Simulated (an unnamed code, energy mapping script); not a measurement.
# Spin model of FeH2O2 monolayer from collinear orders

How strongly do the moments of FeH2O2 monolayer couple under PBE+U (5.4 eV)? The plan is to run several orders and fit a Heisenberg model.

Calculated with the unnamed code; PBE with U = 5.4 eV on Fe d, ortho-atomic projectors, SCF threshold 1e-09 eV, broyden mixing with step 0.1, cutoff 350 eV; plane waves, U on orthogonalised atomic orbitals unless named otherwise, collinear spin, no spin–orbit coupling.

## 1. The structure

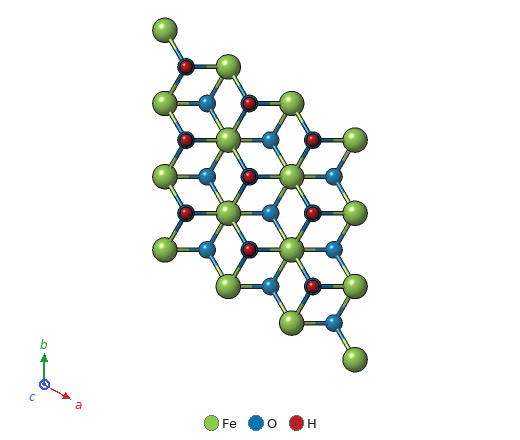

The starting structure, seen from above (iron green, oxygen blue, hydrogen red). 3×3×1 cells are drawn. Some periodic images of atoms are drawn too.

The cell holds 5 atoms: 1 Fe, 2 O and 2 H. Cell: a = 3.243 Å, b = 3.243 Å, c = 18.976 Å, α = 90.0°, β = 90.0°, γ = 120.0°. It derives from FeH2O2. one layer cut from the bulk crystal, unrelaxed, 15 A of vacuum. Vacuum lies along c.

The cell comes from a database of computed structures, and need not be the one that the compound takes in experiment.

The U corrects the self-interaction that lets semilocal functionals spread d and f electrons too far. Its value here is typed, not computed. Settings are also changed on purpose: SCF threshold 1e-09 eV, broyden mixing with step 0.1, cutoff 350 eV.

## 2. Seed run in the crystal's own cell

A corrected shell can settle in several orbital fillings. One parallel run, with an occupation width a fifth wider than the orders use, therefore is to supply the occupation matrices. All orders start from them.

Input file input.yaml:

```yaml
crystal:
  lattice:
    - [3.243343328, 2.89e-07, 0.0]
    - [-1.621671914, 2.808817571, 0.0]
    - [0.0, 0.0, 18.975529]
  atoms:
    - { symbol: Fe, position: [0.0, 0.0, 0.5], spin: 4.0 }
    - { symbol: O, position: [0.666666667, 0.333333333, 0.446178] }
    - { symbol: O, position: [0.333333333, 0.666666667, 0.553822] }
    - { symbol: H, position: [0.333333333, 0.666666667, 0.604754] }
    - { symbol: H, position: [0.666666667, 0.333333333, 0.395246] }
magnetization:
  spin_polarized: true
kpoints:
  mp_grid: { grid: [9, 9, 1] }
hamiltonian:
  xc: pbe
  hubbard:
    sites: [{ species: Fe, l: d, u_eff: 5.4 }]
    projectors: ortho-atomic
scf:
  occupations: { method: fermi_dirac, width: 0.06 }
  convergence: { dr2_threshold: 1.0e-09 }
  mixing: { algorithm: broyden, beta: 0.1 }
output:
  eigenvalues: true
basis:
  ecutwfc: 350.0
```

The run is started by

```
> dft run input.yaml --threads 4 --pin off --max-ram 8192MiB --backend cpu --events-out ev --progress --plain --runs-dir out
```

Numbers of over 12 decimals in the logs are rounded to 6 here.

The program printed:

```text
Warning: basis.ecutwfc = 350 eV is below the records' recommended 420 eV, and the density's cutoff is lower with it unless basis.ecutrho_ratio is high enough to keep the records' density cutoff: compare with a run at a higher cutoff
Engine: dft, aarch64-unknown-linux-gnu
Pseudopotentials: kind: paw
Pseudopotential: Fe, paw, valence charge 16, recommended cutoff 420 eV (normal), Fe.paw
Pseudopotential: O, paw, valence charge 6, recommended cutoff 420 eV (normal), O.paw
Pseudopotential: H, paw, valence charge 1, recommended cutoff 420 eV (normal), H.paw
Functional definition: PBE
  parameter kappa = 0.804
  parameter beta = 0.066725
  exchange = pbe_x(kappa = kappa, mu = beta*pi^2/3)
  correlation = pbe_c(beta = beta)
Crystal: 5 atoms, lattice volume = 172.866 Å³
Basis set: ecut = 350 eV, 2517 PW (Γ)
Bands: 22, of which v1, the nominal top of the filled ones, is band 15 counted from 1 (14 counted from 0)
Symmetry: 12 space group operations
Space group: P-3m1 (ITA 164), of the structure as read, at distance tolerance 5.6e-5 Å
Magnetic group: BNS 164.85 (UNI 1315), of the structure as read, at distance tolerance 5.6e-5 Å
k-points: 12 of 81
Non-local potential: Fe, projectors of the file, l = 0: 3, l = 1: 2, l = 2: 3, l = 3: 1
Non-local potential: O, projectors of the file, l = 0: 2, l = 1: 2, l = 2: 1
Non-local potential: H, projectors of the file, l = 0: 2, l = 1: 1
PAW form: soft (Blöchl's): semilocal exchange-correlation on the pseudo side does not see the compensation charge
PAW one-centre angular grid: Fe, 590 points (default); XC on 64 Gauss nodes
PAW one-centre angular grid: O, 110 points (default); XC on 64 Gauss nodes
PAW one-centre angular grid: H, 110 points (default); XC on 64 Gauss nodes
Initial density: superposition of atomic densities (neutral atoms: chi_scale 0, normalization atom)
Starting moments: Σ|m| = 4 μB on 1 of 5 sites
Initial wavefunctions: pseudopotential atomic-orbital guess
Functional: x = pbe(κ = 0.804, μ = 0.219515), c = pbe(β = 0.066725)
SCF iter   1: F=—  HF=-5646.638859 eV  |F-HF|=—  |Δ(HF+E_count)|=         —  Δρ=4.03e-2 (↑4.03e-2 ↓3.86e-2)  dr2=1.13e1  dr2_m=1.30e-1  M=4.020 μB ∫|m|=4.023 μB  β_m=1.00  ethr=3.10e-3  ⟨swp⟩=7.2  Hψ=2797  notcnv=0
preconditioner: auto → none  [metal: Δε(μ)=0.027 eV  Ē_g=11.992 eV  σ=0.060 eV  W_gap=0.11  n_scr=12 (ndim 8)  ℏωp=12.0 eV  f_vac=0.676  D(μ)=3.68/eV (n_scr^D=10)  sad-step TF]
SCF iter   2: F=—  HF=-5645.740416 eV  |F-HF|=—  |Δ(HF+E_count)|=   8.98e-1  Δρ=3.27e-2 (↑3.27e-2 ↓3.07e-2)  dr2=8.26e0  dr2_m=7.36e-3  M=4.003 μB ∫|m|=4.013 μB  β_m=1.00  ethr=3.10e-3  ⟨swp⟩=2.4  Hψ=948  notcnv=0  defer=15  κ⁻¹=1.0e0(r=1)
[...]
SCF 2 converged in 15 iterations: F = -5645.324746 eV  dr2 = 1.17e-10
[...]
SCF 3 converged in 9 iterations: F = -5645.201343 eV  dr2 = 1.39e-10
[...]
SCF 4 converged in 9 iterations: F = -5645.324746 eV  dr2 = 8.37e-11
[...]
eigensolver tolerance schedule: the retry pair's looser diagonalisation over-reported the residual by 238200.24 of it (diagonalisation noise at an unbounded share of the residual, at the tolerance the schedule requests for it); recorded, not acted on — ethr = c·dr2/N_el stays at c = 1.0e-1
[...]
SCF 5 converged in 3 iterations: F = -5645.324746 eV  dr2 = 8.96e-11
the run went on to a lower state: an SCF from another whole filling of 1 corrected shell (1 electron), with the run's symmetry operations kept, reached one 1.1758 eV below the state on which the run stood (F = -5644.148987 eV). Another filling can lie lower. Whole fillings of corrected shells: 3 of 3 tried, 0 with no close
[...]
an SCF along what the orbitals of the run's state read of its open shells (or to have them read: on a GPU, or by another smearing), with 8 of the crystal's symmetry operations given up (25 k-points in place of 12), reached no lower state that the run goes on to. This is no proof of a minimum
SCF converged after 3 iterations
Magnetization: 4.0000 μB (17.0000 up, 13.0000 down)
Absolute magnetization: 4.0140 μB (∫|ρ↑−ρ↓|, with the PAW one-centre terms)
Spin contamination: 0.0054 ħ² per cell (⟨S²⟩ above its minimum at these occupations)
Per-site moments (μB) at R_I (Å): [(3.498238, 0.879842), (0.031615, 0.398665), (0.031615, 0.398665), (0.00159993, 0.398665), (0.00159993, 0.398665)]
Free energy (F): -5645.324746 eV
Harris-Foulkes:  -5645.324746 eV  (|F-HF|=6.18e-11)
Internal energy: -5645.324746 eV  (E = F + TS)
E sigma→0 (E₀):  -5645.324746 eV
Entropy (-TS):   -0.000000 eV (-0.000 meV/atom)
Fermi energy:    0.000647 eV
--- Per-component energies (eV) ---
  E_band       = -657.963047
  E_kinetic    = 719.480574
  E_local      = -23222.114548  (includes V_loc(G=0)·N_el)
  E_nonlocal   = 332.966444
  E_hartree    = 11133.324609
  E_xc         = -278.902294
  E_vxc        = -357.078423  (∫ρ·V_xc dr)
  E_hubbard    = 0.723538  (on-site DFT+U / exact-exchange correction)
  E_vhub       = -15.413929  (the Hubbard potential's part of the band-sum identity)
  E_paw        = -1690.982964  (= ΣΔE_a)
  E_vpaw       = -382.455840  (= ΣTr[D̂ρ^β])
  E_aug_tail   = 0.004144  (compensation charges beyond the density's cutoff)
  E_ewald      = 7360.175751
  E_smearing   = -0.000000  (= −TS)
  E_closure    = -0.000000  (closes the sum)
  Σ components = -5645.324746   (vs F -5645.324746, Δ=0.00e0)
--- Band table (eV; the first three rows and the last of 24) ---
  k-point 0 ↑: bands = [... 11 lower, -5.3436, -3.5803, -2.7527, -2.7527, -1.0423, -1.0423, 0.8817, 1.4357, ... 3 higher]
  k-point 1 ↑: bands = [... 11 lower, -5.4182, -3.6982, -2.9703, -2.7827, -1.3770, -1.0846, 1.2181, 1.6777, ... 3 higher]
  k-point 2 ↑: bands = [... 11 lower, -5.3771, -3.9947, -3.2791, -2.9624, -2.0782, -1.1263, 2.0323, 2.3323, ... 3 higher]
  k-point 11 ↓: bands = [... 11 lower, -3.5906, -1.7989, 3.5717, 3.5717, 4.9518, 4.9518, 6.3318, 6.3318, ... 3 higher]
Occupation matrices written to <dir>
```

The job ended after 62 s (4 threads of Arm Neoverse V1, shared host; peak memory 0.65 GiB; 4 min of CPU time).

In the SCF lines HF is the Harris–Foulkes energy and dr2 the Hartree energy of the density residual, in eV; the loop may stop once dr2 is under the threshold and the program's other checks hold. Hψ counts applications of the Hamiltonian.

The run finished with changed settings (dr2 = 1e-09, mix = ["broyden", 0.1] and ecut = 350); it serves as a test.

## 3. Order 1: parallel, cell A of 10 atoms

The parallel order is the zero of energy for this cell and mesh.

Input file input.yaml:

```yaml
crystal:
  lattice:
    - [3.243343328, 2.89e-07, 0.0]
    - [-3.243343828, 5.617635142, 0.0]
    - [0.0, 0.0, 18.975529]
  atoms:
    - { symbol: Fe, position: [0.0, 0.0, 0.5], spin: 4.0 }
    - { symbol: Fe, position: [0.0, 0.5, 0.5], spin: 4.0 }
    - { symbol: O, position: [0.666666667, 0.166666666, 0.446178] }
    - { symbol: O, position: [0.666666667, 0.666666667, 0.446178] }
    - { symbol: O, position: [0.333333333, 0.333333334, 0.553822] }
    - { symbol: O, position: [0.333333333, 0.833333333, 0.553822] }
    - { symbol: H, position: [0.333333333, 0.333333334, 0.604754] }
    - { symbol: H, position: [0.333333333, 0.833333333, 0.604754] }
    - { symbol: H, position: [0.666666667, 0.166666666, 0.395246] }
    - { symbol: H, position: [0.666666667, 0.666666667, 0.395246] }
magnetization:
  spin_polarized: true
kpoints:
  mp_grid: { grid: [10, 5, 1] }
hamiltonian:
  xc: pbe
  hubbard:
    sites:
      - { species: Fe, l: d, u_eff: 5.4 }
      - { site: 0, l: d, u_eff: 5.4, starting_ns: [{ spin: up, occupation_matrix: fe1_major }, { spin: down, occupation_matrix: fe1_minor }] }
      - { site: 1, l: d, u_eff: 5.4, starting_ns: [{ spin: up, occupation_matrix: fe1_major }, { spin: down, occupation_matrix: fe1_minor }] }
    projectors: ortho-atomic
    occupation_matrices:
      fe1_major:
        matrix:
          - [0.997, 0.0, 0.0, 0.0, 0.0]
          - [0.0, 0.998, 0.0, 0.0, -0.002]
          - [0.0, 0.0, 0.998, -0.002, 0.0]
          - [0.0, 0.0, -0.002, 0.997, 0.0]
          - [0.0, -0.002, 0.0, 0.0, 0.997]
      fe1_minor:
        matrix:
          - [0.989, 0.0, 0.0, 0.0, 0.0]
          - [0.0, 0.071, 0.0, 0.0, 0.042]
          - [0.0, 0.0, 0.071, 0.042, 0.0]
          - [0.0, 0.0, 0.042, 0.063, 0.0]
          - [0.0, 0.042, 0.0, 0.0, 0.063]
scf:
  occupations: { method: fermi_dirac, width: 0.05 }
  convergence: { dr2_threshold: 1.0e-09 }
  mixing: { algorithm: broyden, beta: 0.1 }
output:
  eigenvalues: true
basis:
  ecutwfc: 350.0
```

The program printed:

```text
[...]
Crystal: 10 atoms, lattice volume = 345.733 Å³
Basis set: ecut = 350 eV, 5085 PW (Γ)
Bands: 44, of which v1, the nominal top of the filled ones, is band 30 counted from 1 (29 counted from 0)
Symmetry: 8 space group operations
[...]
k-points: 18 of 50
[...]
Starting moments: Σ|m| = 8 μB on 2 of 10 sites
[...]
SCF iter   1: F=—  HF=-11296.579093 eV  |F-HF|=—  |Δ(HF+E_count)|=         —  Δρ=4.94e-2 (↑4.02e-2 ↓4.94e-2)  dr2=2.32e1  dr2_m=9.58e-1  M=8.000 μB ∫|m|=8.027 μB  β_m=1.00  ethr=3.10e-3  ⟨swp⟩=8.3  Hψ=7537  notcnv=0  defer=11
[...]
spin=Collinear: Resta preconditioning applied to the charge; magnetization (m = ρ↑ − ρ↓) channel mixes plain (no charge-response kernel on spin).
SCF iter   2: F=—  HF=-11293.933921 eV  |F-HF|=—  |Δ(HF+E_count)|=    2.65e0  Δρ=3.38e-2 (↑3.38e-2 ↓3.15e-2)  dr2=1.44e1  dr2_m=1.20e-2  M=8.000 μB ∫|m|=8.048 μB  β_m=1.00  ethr=3.10e-3  ⟨swp⟩=2.2  Hψ=2802  notcnv=0  defer=217  κ⁻¹=1.0e0(r=1)
[...]
SCF iter  23: F=-11290.647652 eV  HF=-11290.647652 eV  |F-HF|=1.44e-10  |Δ(HF+E_count)|=   7.46e-9  Δρ=8.40e-8 (↑4.48e-8 ↓8.40e-8)  dr2=1.58e-11  dr2_m=1.86e-12  M=8.000 μB ∫|m|=8.029 μB  ethr=1.00e-12  ⟨swp⟩=3.2  Hψ=3973  notcnv=0
SCF 1 converged in 23 iterations: F = -11290.647652 eV  dr2 = 1.58e-11
[...]
this state was not tested for a lower state beside it, because the mixer in use, unlike msr1, does not test its closes by its own steps (another_mixer; see scf.mixing.algorithm and scf.lower_state_search)
SCF converged after 23 iterations
Magnetization: 8.0000 μB (34.0000 up, 26.0000 down)
Absolute magnetization: 8.0281 μB (∫|ρ↑−ρ↓|, with the PAW one-centre terms)
[...]
Per-site moments (μB) at R_I (Å): [(3.498244, 0.879842), (3.498244, 0.879842), (0.031612, 0.398665), (0.031612, 0.398665), (0.031612, 0.398665), (0.031612, 0.398665), (0.00160001, 0.398665), (0.00160001, 0.398665), (0.00160001, 0.398665), (0.00160001, 0.398665)]
Free energy (F): -11290.647652 eV
[...]
Internal energy: -11290.647652 eV  (E = F + TS)
E sigma→0 (E₀):  -11290.647652 eV
Fermi energy:    -0.011294 eV
[...]
--- Specified on-site occupations, and those of the state reported ---
  electrons in the specified blocks: 12.4880 specified, 12.4896 found
  site 1 (l=d) ↑: largest change of an orbital's occupation 0.0005; electrons 4.9870 specified, 4.9868 found; spectral distance 0.0009
[...]
site 0 (l=d) ↓: largest change of an orbital's occupation 0.0004; electrons 1.2570 specified, 1.2580 found; spectral distance 0.0006
[...]
--- Band table (eV; the first three rows and the last of 36) ---
  k-point 0 ↑: bands = [... 26 lower, -3.8071, -3.5804, -2.8198, -2.7529, -2.7528, -1.0424, -1.0424, -1.0296, ... 10 higher]
  k-point 1 ↑: bands = [... 26 lower, -3.6752, -3.6076, -2.9362, -2.7757, -2.7749, -1.3176, -1.0776, -1.0557, ... 10 higher]
  k-point 2 ↑: bands = [... 26 lower, -3.4977, -3.2215, -3.2187, -2.9076, -2.5091, -1.9331, -1.1233, -1.1064, ... 10 higher]
  k-point 17 ↓: bands = [... 26 lower, 3.4478, 3.4478, 3.6324, 3.6324, 4.5147, 4.5147, 4.6174, 4.6174, ... 10 higher]
Occupation matrices written to <dir>
```

Elapsed: 14 s, on 4 threads; peak memory 0.85 GiB; 53 s of CPU time.

The run ends ferromagnetic.

## 4. Run 2 (compensated +−; cell A, 10 atoms)

This order reverses 4 of the 6 neighbours at 3.24 Å, 4 of the 6 neighbours at 5.62 Å and 0 of the 6 neighbours at 6.49 Å, counted for an average magnetic atom.

input.yaml, as its differences from that of step 3:

```diff
@@ -7,3 +7,3 @@
     - { symbol: Fe, position: [0.0, 0.0, 0.5], spin: 4.0 }
-    - { symbol: Fe, position: [0.0, 0.5, 0.5], spin: 4.0 }
+    - { symbol: Fe, position: [0.0, 0.5, 0.5], spin: -4.0 }
     - { symbol: O, position: [0.666666667, 0.166666666, 0.446178] }
@@ -26,3 +26,3 @@
       - { site: 0, l: d, u_eff: 5.4, starting_ns: [{ spin: up, occupation_matrix: fe1_major }, { spin: down, occupation_matrix: fe1_minor }] }
-      - { site: 1, l: d, u_eff: 5.4, starting_ns: [{ spin: up, occupation_matrix: fe1_major }, { spin: down, occupation_matrix: fe1_minor }] }
+      - { site: 1, l: d, u_eff: 5.4, starting_ns: [{ spin: up, occupation_matrix: fe1_minor }, { spin: down, occupation_matrix: fe1_major }] }
     projectors: ortho-atomic
```

The program printed:

```text
[...]
Crystal: 10 atoms, lattice volume = 345.733 Å³
Basis set: ecut = 350 eV, 5085 PW (Γ)
Bands: 44, of which v1, the nominal top of the filled ones, is band 30 counted from 1 (29 counted from 0)
Symmetry: 4 space group operations
[...]
k-points: 18 of 50
[...]
Starting moments: Σ|m| = 8 μB on 2 of 10 sites
Starting magnetic order: antiferromagnet; a translation exchanges its spin sublattices: spin-degenerate at every k-point
[...]
SCF iter   1: F=—  HF=-11296.588198 eV  |F-HF|=—  |Δ(HF+E_count)|=         —  Δρ=4.50e-2 (↑4.50e-2 ↓4.50e-2)  dr2=2.32e1  dr2_m=9.52e-1  M=0.000 μB ∫|m|=7.857 μB  β_m=1.00  ethr=3.10e-3  ⟨swp⟩=7.7  Hψ=3789  notcnv=0  defer=14
[...]
SCF iter  41: F=—  HF=-11290.649674 eV  |F-HF|=—  |Δ(HF+E_count)|=   1.10e-4  Δρ=6.91e-6 (↑6.91e-6 ↓6.91e-6)  dr2=4.54e-8  dr2_m=1.09e-7  M=0.000 μB ∫|m|=7.819 μB  ethr=1.48e-10  ⟨swp⟩=13.1  Hψ=5507  notcnv=0
[...]
iteration 41: the SCF's residuals had fallen too slowly under its mixing. It goes on by minimising its free energy, and can end on another state than longer mixing would; under `scf.algorithm: density_mixing` no SCF does so, but by `scf.convergence.dm_fallback`
SCF iter  42: F=—  HF=-11290.649683 eV  |F-HF|=—  |Δ(HF+E_count)|=   9.29e-6  Δρ=5.08e-6 (↑5.08e-6 ↓5.08e-6)  dr2=8.02e-8  dr2_m=5.31e-8  M=0.000 μB ∫|m|=7.819 μB  ethr=7.57e-11  ⟨swp⟩=2.7  Hψ=3918  notcnv=0
[...]
SCF iter  48: F=-11290.649687 eV  HF=-11290.649687 eV  |F-HF|=5.09e-11  |Δ(HF+E_count)|=  3.64e-12  Δρ=7.86e-8 (↑7.86e-8 ↓7.86e-8)  dr2=3.95e-11  dr2_m=3.09e-12  M=0.000 μB ∫|m|=7.818 μB  ethr=1.00e-12  ⟨swp⟩=1.0  Hψ=2106  notcnv=0
SCF 1 converged in 48 iterations: F = -11290.649687 eV  dr2 = 3.95e-11
[...]
WARN: this state was not checked for a lower one beside it: the run's test of it (scf.lower_state_search) could not run behind this SCF: the input's occupations specify this state, and scf.lower_state_search is neither standard nor full (specified_state)
SCF converged after 48 iterations
Stability not told: the SCF's own minimisation came to no verdict on its close; the lowest value that the minimisation read is 2.8e-2 (residual 8.0e-4): no lower mode is shown, and none is ruled out
Magnetization: 0.0000 μB (30.0000 up, 30.0000 down)
Absolute magnetization: 7.8191 μB (∫|ρ↑−ρ↓|, with the PAW one-centre terms)
[...]
Per-site moments (μB) at R_I (Å): [(3.491691, 0.879842), (-3.491691, 0.879842), (0.010204, 0.398665), (-0.010204, 0.398665), (-0.010204, 0.398665), (0.010204, 0.398665), (-0.000362712, 0.398665), (0.000362712, 0.398665), (0.000362712, 0.398665), (-0.000362712, 0.398665)]
Free energy (F): -11290.649687 eV
[...]
Internal energy: -11290.649687 eV  (E = F + TS)
E sigma→0 (E₀):  -11290.649687 eV
Fermi energy:    -0.032604 eV
[...]
--- Specified on-site occupations, and those of the state reported ---
  electrons in the specified blocks: 12.4880 specified, 12.4930 found
[...]
--- Band table (eV; the first three rows and the last of 36) ---
  k-point 0 ↑: bands = [... 26 lower, -2.6672, -1.8020, -1.6614, -1.1427, 0.9570, 1.4691, 2.4019, 3.3184, ... 10 higher]
  k-point 1 ↑: bands = [... 26 lower, -2.7250, -1.8918, -1.6727, -1.1199, 1.2225, 1.6356, 2.6051, 3.4437, ... 10 higher]
  k-point 2 ↑: bands = [... 26 lower, -2.8595, -2.1431, -1.6455, -1.0826, 1.8860, 2.1134, 2.8152, 2.9086, ... 10 higher]
  k-point 17 ↓: bands = [... 26 lower, -3.5530, -2.0326, -1.7268, -1.7139, 3.4536, 3.6053, 4.4774, 4.5836, ... 10 higher]
Occupation matrices written to <dir>
```

Wall time 32 s (4 threads); peak memory 1.1 GiB; 2 min of CPU time.

The run ends antiferromagnetic, 1.02 meV a magnetic atom below the parallel order of its cell.

[end of part 1 of 3]

[Logs and program files are shortened in this print: banners, set-up blocks, solver, clock and traceback lines can be left out without a mark of their own.]

[Logs are printed without paths, hosts, clocks, repeated set-up lines and the standing remarks that a program may print on its own settings, such as how far it seeks lower states.]

[Hosts, paths, dates, database ids (printed as entryN), source tags and the programs' standing remarks are cut or masked in the printed files.]

[Where a cell is said to come from a database of computed structures, the database is the Materials Project.]
